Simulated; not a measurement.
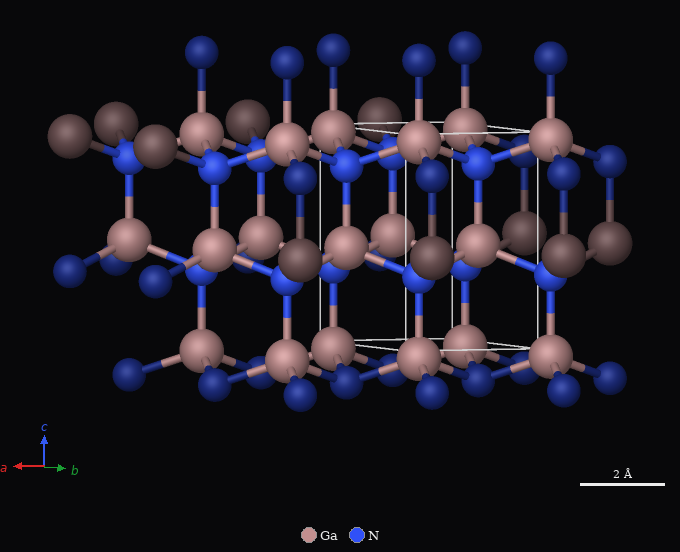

Fig. 1: The structure as given in the input (ball-and-stick view of the cell of the calculation, repeated 3 × 2 × 1, seen at an oblique angle; neighbours outside the cell are drawn fainter). Near neighbours in the crystal (not all of them lie inside the picture): Ga has 4 N at 1.96 to 1.97 Å; N has 4 Ga at 1.96 to 1.97 Å.

**Phonon calculation, with input and output: GaN**

System: GaN (P6₃mc, 4 atoms in the cell).
Method: DFT, r2SCAN, PAW with the program's default frozen-core files, scalar-relativistic; harmonic phonons by finite displacements, no spin polarisation.

The structure derives from an entry of the Crystallography Open Database. It belongs to a series of runs on one base structure; here: volume scaled by 1.030, PAW files.

Input
```yaml
crystal:
  lattice:
    - [3.21462037483, 0.0, 0.0]
    - [-1.60731018741, 2.78394290813, 0.0]
    - [0.0, 0.0, 5.23490452636]
  atoms:
    - { symbol: Ga, position: [0.333333333333, 0.666666666667, -0.000928996176] }
    - { symbol: Ga, position: [0.666666666667, 0.333333333333, 0.499071003824] }
    - { symbol: "N", position: [0.333333333333, 0.666666666667, 0.375928996176] }
    - { symbol: "N", position: [0.666666666667, 0.333333333333, 0.875928996176] }
kpoints:
  mp_grid: { grid: [8, 8, 4] }
scf:
  occupations: { method: fixed }
hamiltonian:
  xc: r2scan
  pseudopotentials: { kind: paw }
phonons:
  supercell: [1, 1, 1]
```

Command:
```bash
dft run input.yaml --threads 1 --pin off --max-ram 3072MiB --backend cpu --events-out ev --progress --plain --runs-dir out
```

The program's output
```
Engine: dft, aarch64-unknown-linux-gnu
Pseudopotentials: kind: paw
Pseudopotential: Ga, paw, valence charge 13, recommended cutoff 500 eV (meta_gga), Ga.paw
Pseudopotential: N, paw, valence charge 5, recommended cutoff 500 eV (meta_gga), N.paw
Functional definition: r2SCAN
  parameter k0 = 0.174
  parameter k1 = 0.065
  parameter a1 = 4.9479
  exchange = r2scan_x(k0 = k0, k1 = k1, a1 = a1)
  correlation = r2scan_c
Crystal: 4 atoms, lattice volume = 46.849 Å³
Basis set: ecut = 500 eV, 1165 PW (Γ), exchange–correlation on 120×120×200 points (125 copies of the dense FFT grid, shifted against one another)
Bands: 22, of which v1, the nominal top of the filled ones, is band 18 counted from 1 (17 counted from 0)
Symmetry: 12 space group operations
k-points: 30 of 256 (time reversal used)
Non-local potential: Ga, projectors of the file, l = 0: 2, l = 1: 2, l = 2: 3, l = 3: 1
Non-local potential: N, projectors of the file, l = 0: 2, l = 1: 2, l = 2: 1
PAW form: soft (Blöchl's): semilocal exchange-correlation on the pseudo side does not see the compensation charge
PAW frozen core: Ga, regenerated for the run's functional (the file was generated under x = pbe(κ = 0.804, μ = 0.2195149727645171), c = pbe(β = 0.06672455060314922))
PAW frozen core: N, regenerated for the run's functional (the file was generated under x = pbe(κ = 0.804, μ = 0.2195149727645171), c = pbe(β = 0.06672455060314922))
PAW one-centre angular grid: Ga, 590 points (default); XC on 160 Gauss nodes
PAW one-centre angular grid: N, 302 points (default); XC on 160 Gauss nodes
Initial density: superposition of atomic densities (neutral atoms: chi_scale 0, normalization atom), corrected by the library's trained network
Initial wavefunctions: pseudopotential atomic-orbital guess
Functional: x = r2scan, c = r2scan; τ floored in thin density (d = 2e-4 eV/Å³)
SCF iter   1: F=—  HF=-8352.692658 eV  |F-HF|=—  |Δ(HF+E_count)|=         —  Δρ=1.23e-2  dr2=2.65e-2  dr2_τ=1.74e-1  ethr=1.77e-3  ⟨swp⟩=4.2  Hψ=2366  notcnv=0  defer=34
preconditioner: auto → Resta (q_TF=auto, 2.611 Å⁻¹)  ε∞=4.5  [insulator: Δε(μ)=2.107 eV  Ē_g=17.434 eV  n_scr=22 (ndim 8)  ℏωp=32.6 eV  f_vac=0.011  ε∞_Penn≈4.5]
SCF iter   2: F=—  HF=-8352.750513 eV  |F-HF|=—  |Δ(HF+E_count)|=   5.79e-2  Δρ=5.75e-3  dr2=9.34e-3  dr2_τ=3.04e-4  ethr=7.37e-5  ⟨swp⟩=2.9  Hψ=1544  notcnv=0  defer=59
SCF iter   3: F=—  HF=-8352.750027 eV  |F-HF|=—  |Δ(HF+E_count)|=   4.85e-4  Δρ=3.62e-3  dr2=2.60e-3  dr2_τ=8.83e-5  ethr=2.59e-5  ⟨swp⟩=3.0  Hψ=1205  notcnv=0  defer=60
SCF iter   4: F=—  HF=-8352.750053 eV  |F-HF|=—  |Δ(HF+E_count)|=   2.60e-5  Δρ=2.85e-4  dr2=2.05e-5  dr2_τ=8.56e-6  ethr=7.21e-6  ⟨swp⟩=3.0  Hψ=1189  notcnv=0  defer=60
SCF iter   5: F=—  HF=-8352.750083 eV  |F-HF|=—  |Δ(HF+E_count)|=   2.96e-5  Δρ=1.32e-4  dr2=4.20e-6  dr2_τ=4.74e-7  ethr=5.69e-8  ⟨swp⟩=2.0  Hψ=1143  notcnv=0  defer=2
SCF iter   6: F=—  HF=-8352.750088 eV  |F-HF|=—  |Δ(HF+E_count)|=   5.49e-6  Δρ=3.93e-5  dr2=7.57e-7  dr2_τ=3.51e-8  ethr=1.17e-8  ⟨swp⟩=2.7  Hψ=1200  notcnv=0
SCF iter   7: F=—  HF=-8352.750086 eV  |F-HF|=—  |Δ(HF+E_count)|=   2.59e-6  Δρ=1.77e-5  dr2=1.46e-7  dr2_τ=9.36e-9  ethr=2.10e-9  ⟨swp⟩=2.1  Hψ=1189  notcnv=0
SCF iter   8: F=—  HF=-8352.750086 eV  |F-HF|=—  |Δ(HF+E_count)|=   2.27e-8  Δρ=8.14e-6  dr2=3.08e-8  dr2_τ=5.45e-10  ethr=4.04e-10  ⟨swp⟩=1.8  Hψ=743  notcnv=0
SCF iter   9: F=—  HF=-8352.750086 eV  |F-HF|=—  |Δ(HF+E_count)|=   5.10e-9  Δρ=1.17e-6  dr2=6.40e-10  dr2_τ=5.76e-12  ethr=8.55e-11  ⟨swp⟩=2.0  Hψ=830  notcnv=0
SCF iter  10: F=-8352.750086 eV  HF=-8352.750086 eV  |F-HF|=0.00e0  |Δ(HF+E_count)|=  2.55e-11  Δρ=5.61e-8  dr2=1.15e-12  dr2_τ=3.74e-14  ethr=1.00e-12  ⟨swp⟩=4.0  Hψ=3289  notcnv=0
SCF 1 converged in 10 iterations: F = -8352.750086 eV  dr2 = 1.15e-12
  greatest PAW one-centre occupation: 0.995 electrons in one spin orbital (limit 2), on the Ga atom at site 0 (counted from 0), in its partial waves of l = 2
Initial density: handed on by an earlier stage of this run
Initial wavefunctions: those handed on with the density
iter 1 solved again at ethr=1.00e-12 eV; its pass at ethr=3.10e-3 eV (dr2=1.03e-12 eV) is discarded
SCF iter   1: F=—  HF=-8352.750086 eV  |F-HF|=—  |Δ(HF+E_count)|=         —  Δρ=5.61e-8  dr2=1.15e-12  dr2_τ=3.75e-14  ethr=1.00e-12  ⟨swp⟩=2.1  Hψ=3010  notcnv=0
preconditioner: auto → Resta (q_TF=auto, 2.611 Å⁻¹)  ε∞=4.5  [insulator: Δε(μ)=2.145 eV  Ē_g=17.313 eV  n_scr=22 (ndim 8)  ℏωp=32.6 eV  f_vac=0.011  ε∞_Penn≈4.5]
SCF iter   2: F=-8352.750086 eV  HF=-8352.750086 eV  |F-HF|=0.00e0  |Δ(HF+E_count)|=  7.28e-12  Δρ=4.06e-8  dr2=4.59e-13  dr2_τ=2.06e-14  ethr=1.00e-12  ⟨swp⟩=3.0  Hψ=1855  notcnv=0
SCF 2 converged in 2 iterations: F = -8352.750086 eV  dr2 = 4.59e-13
  greatest PAW one-centre occupation: 0.995 electrons in one spin orbital (limit 2), on the Ga atom at site 1 (counted from 0), in its partial waves of l = 2
Symmetry: 2 space group operations
k-points: 78 of 256 (time reversal used)
iter 1 solved again at ethr=1.80e-8 eV; its pass at ethr=3.10e-3 eV (dr2=6.48e-6 eV) is discarded
SCF iter   1: F=—  HF=-8352.750041 eV  |F-HF|=—  |Δ(HF+E_count)|=         —  Δρ=1.07e-4  dr2=3.52e-6  dr2_τ=3.93e-7  ethr=1.80e-8  ⟨swp⟩=3.0  Hψ=8345  notcnv=0  defer=156
SCF iter   2: F=—  HF=-8352.750041 eV  |F-HF|=—  |Δ(HF+E_count)|=   8.75e-8  Δρ=6.13e-5  dr2=1.24e-6  dr2_τ=2.95e-8  ethr=9.78e-9  ⟨swp⟩=2.0  Hψ=2066  notcnv=0  defer=43
SCF iter   3: F=—  HF=-8352.750041 eV  |F-HF|=—  |Δ(HF+E_count)|=   3.10e-7  Δρ=1.32e-5  dr2=4.56e-8  dr2_τ=1.80e-9  ethr=3.45e-9  ⟨swp⟩=2.0  Hψ=3110  notcnv=0  defer=44
SCF iter   4: F=—  HF=-8352.750041 eV  |F-HF|=—  |Δ(HF+E_count)|=   2.41e-8  Δρ=5.64e-6  dr2=9.98e-9  dr2_τ=4.49e-10  ethr=1.27e-10  ⟨swp⟩=2.0  Hψ=3069  notcnv=0  defer=44
SCF iter   5: F=—  HF=-8352.750041 eV  |F-HF|=—  |Δ(HF+E_count)|=   4.76e-9  Δρ=2.40e-6  dr2=1.48e-9  dr2_τ=9.69e-11  ethr=2.77e-11  ⟨swp⟩=2.0  Hψ=3120  notcnv=0  defer=44
SCF iter   6: F=—  HF=-8352.750041 eV  |F-HF|=—  |Δ(HF+E_count)|=   1.27e-9  Δρ=7.00e-7  dr2=1.24e-10  dr2_τ=5.32e-12  ethr=4.12e-12  ⟨swp⟩=2.0  Hψ=3097  notcnv=0  defer=44
SCF iter   7: F=—  HF=-8352.750041 eV  |F-HF|=—  |Δ(HF+E_count)|=  1.82e-12  Δρ=2.33e-7  dr2=2.14e-11  dr2_τ=3.29e-12  ethr=1.00e-12  ⟨swp⟩=2.8  Hψ=2683  notcnv=0  defer=44
SCF iter   8: F=-8352.750041 eV  HF=-8352.750041 eV  |F-HF|=1.82e-12  |Δ(HF+E_count)|=  1.82e-12  Δρ=4.70e-8  dr2=8.25e-13  dr2_τ=7.18e-14  ethr=1.00e-12  ⟨swp⟩=5.0  Hψ=7561  notcnv=0
SCF 3 converged in 8 iterations: F = -8352.750041 eV  dr2 = 8.25e-13
iter 1 solved again at ethr=1.03e-12 eV; its pass at ethr=3.10e-3 eV (dr2=3.71e-10 eV) is discarded
SCF iter   1: F=—  HF=-8352.750042 eV  |F-HF|=—  |Δ(HF+E_count)|=         —  Δρ=1.60e-6  dr2=4.27e-10  dr2_τ=2.11e-8  ethr=1.03e-12  ⟨swp⟩=3.0  Hψ=8471  notcnv=0  defer=100
preconditioner: auto → Resta (q_TF=auto, 2.611 Å⁻¹)  ε∞=4.5  [insulator: Δε(μ)=2.143 eV  Ē_g=17.313 eV  n_scr=22 (ndim 8)  ℏωp=32.6 eV  f_vac=0.011  ε∞_Penn≈4.5]
SCF iter   2: F=—  HF=-8352.750042 eV  |F-HF|=—  |Δ(HF+E_count)|=   1.20e-9  Δρ=9.07e-7  dr2=1.36e-10  dr2_τ=9.11e-12  ethr=1.03e-12  ⟨swp⟩=2.0  Hψ=3119  notcnv=0  defer=100
SCF iter   3: F=—  HF=-8352.750042 eV  |F-HF|=—  |Δ(HF+E_count)|=  2.91e-11  Δρ=3.18e-7  dr2=4.89e-11  dr2_τ=8.63e-12  ethr=1.00e-12  ⟨swp⟩=2.3  Hψ=2052  notcnv=0  defer=100
SCF iter   4: F=-8352.750042 eV  HF=-8352.750042 eV  |F-HF|=0.00e0  |Δ(HF+E_count)|=  7.28e-12  Δρ=9.81e-8  dr2=4.22e-12  dr2_τ=2.36e-13  ethr=1.00e-12  ⟨swp⟩=4.0  Hψ=7868  notcnv=0
SCF 4 converged in 4 iterations: F = -8352.750042 eV  dr2 = 4.22e-12
iter 1 solved again at ethr=1.63e-8 eV; its pass at ethr=3.10e-3 eV (dr2=5.86e-6 eV) is discarded
SCF iter   1: F=—  HF=-8352.750041 eV  |F-HF|=—  |Δ(HF+E_count)|=         —  Δρ=1.09e-4  dr2=5.97e-6  dr2_τ=6.17e-7  ethr=1.63e-8  ⟨swp⟩=2.3  Hψ=8106  notcnv=0  defer=100
preconditioner: auto → Resta (q_TF=auto, 2.611 Å⁻¹)  ε∞=4.5  [insulator: Δε(μ)=2.142 eV  Ē_g=17.313 eV  n_scr=22 (ndim 8)  ℏωp=32.6 eV  f_vac=0.011  ε∞_Penn≈4.5]
SCF iter   2: F=—  HF=-8352.750042 eV  |F-HF|=—  |Δ(HF+E_count)|=   5.96e-7  Δρ=5.52e-5  dr2=1.52e-6  dr2_τ=5.29e-8  ethr=1.63e-8  ⟨swp⟩=2.0  Hψ=2057  notcnv=0  defer=49
SCF iter   3: F=—  HF=-8352.750040 eV  |F-HF|=—  |Δ(HF+E_count)|=   1.90e-6  Δρ=2.28e-5  dr2=2.48e-7  dr2_τ=3.41e-8  ethr=4.22e-9  ⟨swp⟩=2.8  Hψ=3102  notcnv=0  defer=1
SCF iter   4: F=—  HF=-8352.750040 eV  |F-HF|=—  |Δ(HF+E_count)|=   1.69e-8  Δρ=7.91e-6  dr2=2.80e-8  dr2_τ=5.10e-10  ethr=6.88e-10  ⟨swp⟩=2.0  Hψ=2989  notcnv=0  defer=1
SCF iter   5: F=—  HF=-8352.750040 eV  |F-HF|=—  |Δ(HF+E_count)|=   6.44e-9  Δρ=2.68e-6  dr2=3.44e-9  dr2_τ=2.73e-10  ethr=7.79e-11  ⟨swp⟩=2.0  Hψ=3092  notcnv=0  defer=1
SCF iter   6: F=—  HF=-8352.750040 eV  |F-HF|=—  |Δ(HF+E_count)|=   1.42e-9  Δρ=1.05e-6  dr2=3.27e-10  dr2_τ=1.46e-11  ethr=9.56e-12  ⟨swp⟩=2.0  Hψ=3117  notcnv=0  defer=1
SCF iter   7: F=—  HF=-8352.750040 eV  |F-HF|=—  |Δ(HF+E_count)|=  1.86e-10  Δρ=2.51e-7  dr2=3.77e-11  dr2_τ=1.25e-12  ethr=1.00e-12  ⟨swp⟩=2.2  Hψ=3086  notcnv=0  defer=1
SCF iter   8: F=-8352.750040 eV  HF=-8352.750040 eV  |F-HF|=7.28e-12  |Δ(HF+E_count)|=  1.82e-11  Δρ=5.84e-8  dr2=2.19e-12  dr2_τ=5.01e-14  ethr=1.00e-12  ⟨swp⟩=5.0  Hψ=7502  notcnv=0
SCF 5 converged in 8 iterations: F = -8352.750040 eV  dr2 = 2.19e-12
iter 1 solved again at ethr=1.10e-11 eV; its pass at ethr=3.10e-3 eV (dr2=3.96e-9 eV) is discarded
SCF iter   1: F=—  HF=-8352.750040 eV  |F-HF|=—  |Δ(HF+E_count)|=         —  Δρ=5.52e-6  dr2=3.22e-9  dr2_τ=4.78e-9  ethr=1.10e-11  ⟨swp⟩=2.0  Hψ=7944  notcnv=0  defer=100
preconditioner: auto → Resta (q_TF=auto, 2.611 Å⁻¹)  ε∞=4.5  [insulator: Δε(μ)=2.144 eV  Ē_g=17.313 eV  n_scr=22 (ndim 8)  ℏωp=32.6 eV  f_vac=0.011  ε∞_Penn≈4.5]
SCF iter   2: F=—  HF=-8352.750040 eV  |F-HF|=—  |Δ(HF+E_count)|=   2.36e-9  Δρ=2.52e-6  dr2=5.61e-10  dr2_τ=9.47e-12  ethr=8.94e-12  ⟨swp⟩=2.0  Hψ=2897  notcnv=0  defer=100
SCF iter   3: F=—  HF=-8352.750040 eV  |F-HF|=—  |Δ(HF+E_count)|=  1.35e-10  Δρ=6.17e-7  dr2=4.75e-11  dr2_τ=1.52e-12  ethr=1.56e-12  ⟨swp⟩=2.0  Hψ=2650  notcnv=0  defer=100
SCF iter   4: F=-8352.750040 eV  HF=-8352.750040 eV  |F-HF|=5.46e-12  |Δ(HF+E_count)|=  1.82e-12  Δρ=1.11e-7  dr2=2.14e-12  dr2_τ=1.02e-13  ethr=1.00e-12  ⟨swp⟩=5.2  Hψ=7683  notcnv=0
SCF 6 converged in 4 iterations: F = -8352.750040 eV  dr2 = 2.14e-12
SCF converged after 2 iterations
Free energy (F): -8352.750086 eV
Harris-Foulkes:  -8352.750086 eV  (|F-HF|=0.00e0)
Internal energy: -8352.750086 eV  (E = F + TS)
E sigma→0 (E₀):  -8352.750086 eV
Fermi energy:    9.042992 eV
--- Per-component energies (eV) ---
  E_band       = -43.953886
  E_kinetic    = 491.860526
  E_local      = -3950.123127  (includes V_loc(G=0)·N_el)
  E_nonlocal   = 952.802190
  E_hartree    = 1818.615902
  E_xc         = -242.590642
  E_vxc        = -285.947149  (∫ρ·V_xc dr)
  E_paw        = -4274.940348  (= ΣΔE_a)
  E_vpaw       = -905.418801  (= ΣTr[D̂ρ^β])
  E_aug_tail   = -0.000046  (compensation charges beyond the density's cutoff)
  E_vtau       = 15.640680  (kinetic-family band-sum trace: ∫τ·v_τ [+ j·A + Jᵃ·Aᵃ] dr)
  E_ewald      = -3147.009272
  E_core_change = -1.365269  (= ΣΔE_core)
  E_smearing   = -0.000000  (= −TS)
  E_closure    = 0.000000  (closes the sum)
  Σ components = -8352.750086   (vs F -8352.750086, Δ=0.00e0)
--- Forces (eV/Å), atoms counted from 1 ---
  atom   1  Ga    -0.00000000    -0.00000000    -0.00003672
  atom   2  Ga     0.00000000     0.00000000    -0.00003672
  atom   3  N      0.00000000    -0.00000000     0.00004091
  atom   4  N     -0.00000000     0.00000000     0.00004091
  max |Σ_I F_I| component: 8.38e-6 eV/Å
--- Band table (eV; the first three rows and the last of 30) ---
  k-point 0: bands = ["-7.5163", "-6.6282", "-4.8286", "-4.8143", "-4.8143", "-4.7530", "-4.7530", "-4.5597", "-4.5597", "-4.4703", "-4.4703", "-3.3351", "2.0475", "8.0128", "8.0128", "9.0115", "9.0430", "9.0430", "11.1878", "13.6743", "18.8314", "19.4640"]
  k-point 1: bands = ["-7.3515", "-6.7087", "-4.8097", "-4.8097", "-4.7662", "-4.7662", "-4.7658", "-4.5426", "-4.5426", "-4.4797", "-4.4797", "-3.8135", "3.0411", "7.4990", "8.1573", "8.1573", "8.8858", "8.8858", "12.4156", "13.7758", "18.4176", "19.1384"]
  k-point 2: bands = ["-6.9856", "-6.9856", "-4.7921", "-4.7921", "-4.7921", "-4.7921", "-4.5073", "-4.5073", "-4.5073", "-4.5073", "-4.4710", "-4.4710", "5.1718", "5.1718", "8.5151", "8.5151", "8.5151", "8.5151", "13.6231", "13.6231", "18.0698", "18.0698"]
  k-point 29: bands = ["-6.4654", "-6.4654", "-4.7001", "-4.7001", "-4.6714", "-4.6714", "-4.5467", "-4.5467", "-4.5096", "-4.5096", "-2.9887", "-2.9887", "2.8559", "2.8559", "5.1794", "5.1794", "7.5433", "7.5433", "15.5029", "15.5029", "17.2416", "17.2416"]
--- Phonons: 4 displaced members + reference (amplitude 0.0025 Å, Σ member SCF iterations 24) ---
  symmetry images taken by strict's conditions (phonons.symmetry_images: auto; settled by no image being taken that strict refuses)
  ASR residual: 9.949e-4 → 0.000e0 eV/Å²; symmetrization residual: 1.201e-4 eV/Å²
  largest component of a force at the reference: 4.1e-5 eV/Å
  ASR residual per site (eV/Å²): 2.02e-4 2.02e-4 9.95e-4 9.95e-4
  Γ frequencies (cm⁻¹): 0.00 0.00 0.00 143.47 143.47 325.23 506.10 529.99 529.99 537.89 537.89 670.68
  density of states and harmonic sums: on the 22×22×12 q-mesh, interpolated from the force constants of a 1×1×1 supercell (no non-analytic term)
  largest difference from the sums on the solved wave vectors: F 3.33e-1 eV, S 5.92e-4 and C_V 2.58e-4 eV/K
  zero-point energy: 0.274603 eV/cell   skipped modes (ω ≤ 0): 3   left out of the sums: 4.30e-5 of the cell's modes: C_V's classical limit lies that fraction below 3 k_B per atom; for a crystal, a wire or a layer, F and S can be off by more, and a phonons.interpolated_qmesh denser along its periods is the remedy for the sampling
```

Results in brief

```tsv
quantity	value
outcome	converged
space group (tolerance 0.01 Å)	P6₃mc (186)
electrons treated	36
free energy	−8352.7501 eV
Fermi energy	9.043 eV
gap on the k-point mesh	2.14 eV
largest force (length of the vector)	under 0.001 eV/Å
hardware	1 thread of Arm Neoverse V1, 24 GiB of memory available, shared host
wall time	78 s
peak memory	0.59 GiB
```
